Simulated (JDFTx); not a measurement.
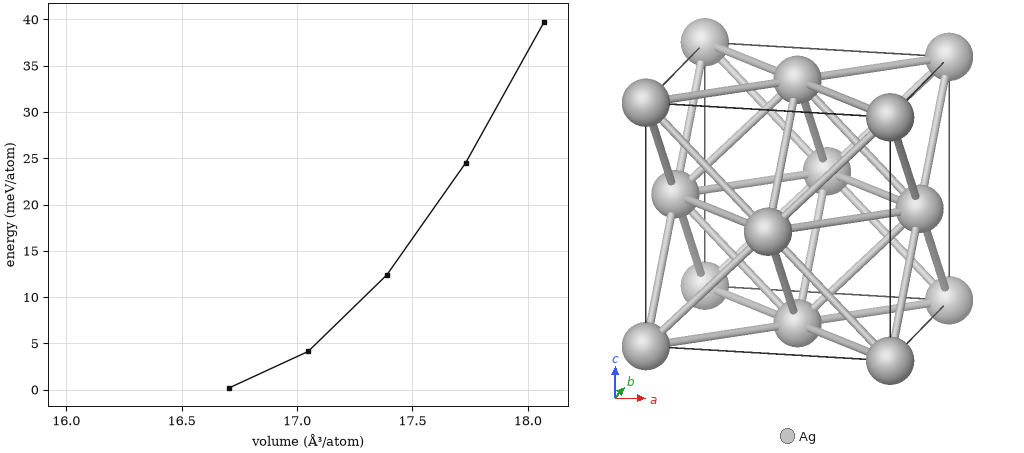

Plotted: energy against volume for Ag, space group Fm-3m (No. 225). The conventional cell is drawn beside the plot.

Structure:
```cif
data_structure
_symmetry_space_group_name_H-M 'P 1'
_symmetry_Int_Tables_number 1
_cell_length_a 2.8889
_cell_length_b 2.8889
_cell_length_c 2.8889
_cell_angle_alpha 60.000
_cell_angle_beta 60.000
_cell_angle_gamma 60.000
_cell_volume 17.05
loop_
_atom_site_label
_atom_site_type_symbol
_atom_site_fract_x
_atom_site_fract_y
_atom_site_fract_z
_atom_site_occupancy
Ag1 Ag 0.00000 0.00000 0.00000 1
```

Calculation (JDFTx 1.7.0 (patched build)): plane-wave DFT, no spin polarisation; energies at scaled volumes of the given cell, shape and fractions fixed, counted from the fit's minimum, third-order Birch-Murnaghan fit. Level: PBEsol.

- k mesh: 11×11×11
- occupations: Fermi–Dirac
- smearing width: 0.05 eV
- potentials: PseudoDojo SR PBEsol 0.4.1 standard
- wave cutoff: 1116 eV
- density cutoff: 4463 eV

The points at volume 16.03 Å³/atom and 16.37 Å³/atom are left out of the plot. What values does the calculation give there?

| volume (Å³/atom) | energy (meV/atom) |
| --- | --- |
| 16.03 | 8.47 |
| 16.37 | 1.40 |
